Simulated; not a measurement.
System: YBrO, space group P4/nmm (No. 129).

Structure:
```xyz
6
Lattice="3.8331 0.0000 0.0000 0.0000 3.8331 0.0000 0.0000 0.0000 8.2058" Properties=species:S:1:pos:R:3 pbc="T T T"
Y     0.0000    1.9165    1.1258
Y     1.9165    0.0000    7.0800
Br    0.0000    1.9165    5.4532
Br    1.9165    0.0000    2.7526
O     0.0000    0.0000    0.0000
O     1.9165    1.9165    0.0000
```

How it was computed, with an electronic-structure code: Born effective charges by linear response at the zone centre, in units of the proton charge, Cartesian axes of the given cell; DFT, PBE, plane waves, PAW. Level: PBE, no spin polarisation.

periodic directions 3; potentials PAW; wave cutoff 420 eV; k mesh 6×6×4.

Predict the mean Born effective charge of each atom. The cases: Y 1; Y 2; Br 1; Br 2; O 1; O 2.

Y 1 and Y 2 share the largest size, 3.81 e, and the charges add up to 0.00 e. Y 1 and Y 2 are equally anisotropic; for Y 1: its diagonal components run from 2.93 to 4.25 e.

| atom | mean Born effective charge (e) | Born charge xx (e) | Born charge zz (e) |
| --- | --- | --- | --- |
| Y 1 | 3.810 | 4.251 | 2.928 |
| Y 2 | 3.810 | 4.251 | 2.928 |
| Br 1 | −1.266 | −1.435 | −0.928 |
| Br 2 | −1.266 | −1.435 | −0.928 |
| O 1 | −2.544 | −2.816 | −2.000 |
| O 2 | −2.544 | −2.816 | −2.000 |

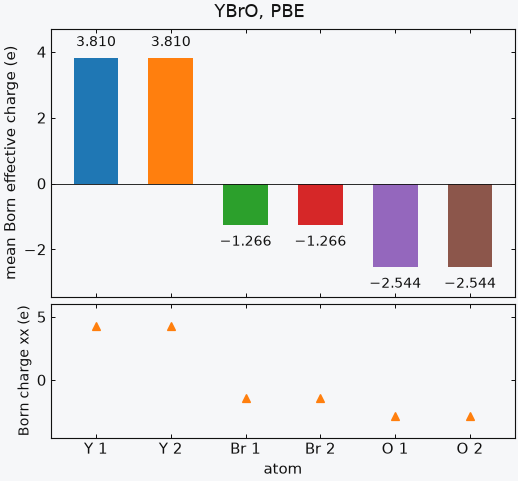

Run time: the run behind this (6 atoms in its input) needed 40 s of wall time on 4 threads of Arm Neoverse V1, with a peak memory of 1.1 GiB. Command: `dft run input.yaml --threads 4 --pin off --max-ram 5529MiB --backend cpu --events-out ev --progress --plain --runs-dir out`. The host was shared, and the program was a development build.
